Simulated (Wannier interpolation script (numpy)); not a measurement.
# TaRu: spin Hall effect against filling

TaRu, cubic, space group Pm3̄m (No. 221), with a = 3.187 Å. PBE with spin–orbit coupling in Quantum ESPRESSO, Wannier interpolation from 4 × 4 × 4 to 80 × 80 × 80 k-points, with Fermi occupations at 200 K. The component σ^z_xy gives the flow along x of spin along z when the field points along y; the unit is (ħ/e) S/cm, and numbers given in ħ/2e are twice as large. In this cubic crystal one number holds for every such set of perpendicular axes, up to the sign.

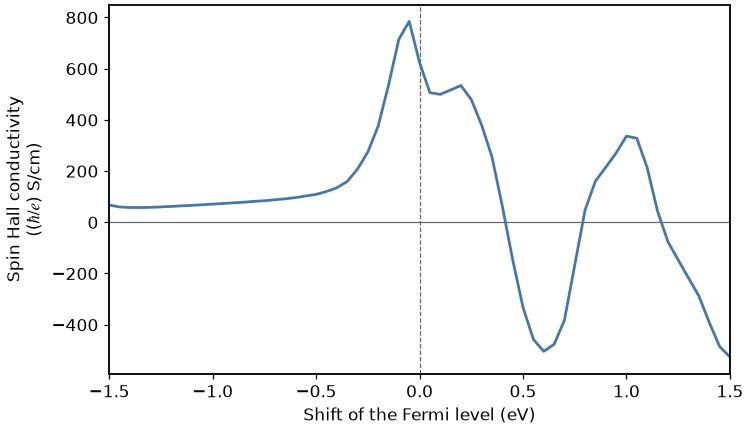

**What spin Hall conductivity does the plot give for the neutral crystal?** 624 (ħ/e) S/cm.

**Does the sign change within the plot, and where?** Yes, at about +0.40, +0.80 and +1.15 eV.

**Would a small change of filling matter?** Yes: within ±0.1 eV the value runs from 500 to 785 (ħ/e) S/cm.

The unnamed code, with its own potentials, gives 543 (ħ/e) S/cm for the same cell, so the digits say more than the method can. Small kinks in the curve can come from the finite mesh. The bands are held fixed while the Fermi level moves. Only the intrinsic part is computed, which comes from the bands of the perfect crystal; scattering at impurities adds to it in experiment. Whether TaRu has this structure at room temperature isn't tested here.

Wall times in the study that this comes from, which may hold more runs than are used here (PBE, spin-orbit, TaRu, 2 atoms, cutoff 966 eV), on shared hosts:

| program | run | k-mesh | hardware | wall time |
| --- | --- | --- | --- | --- |
| Quantum ESPRESSO's pw.x | SCF | 7×7×7 | 2 MPI ranks of Intel Xeon 6975P-C (Granite Rapids) | 10 min |
| Quantum ESPRESSO's pw.x | states at fixed density | 4×4×4 | 2 MPI ranks of Intel Xeon 6975P-C (Granite Rapids) | 2.2 min |
| Wannier interpolation script | sums over meshes up to 80×80×80 | 4×4×4 | 2 threads of Intel Xeon 6975P-C (Granite Rapids) | 59 s |

Each time is that of one step. Some steps read the files of earlier runs, which need not all be listed here.
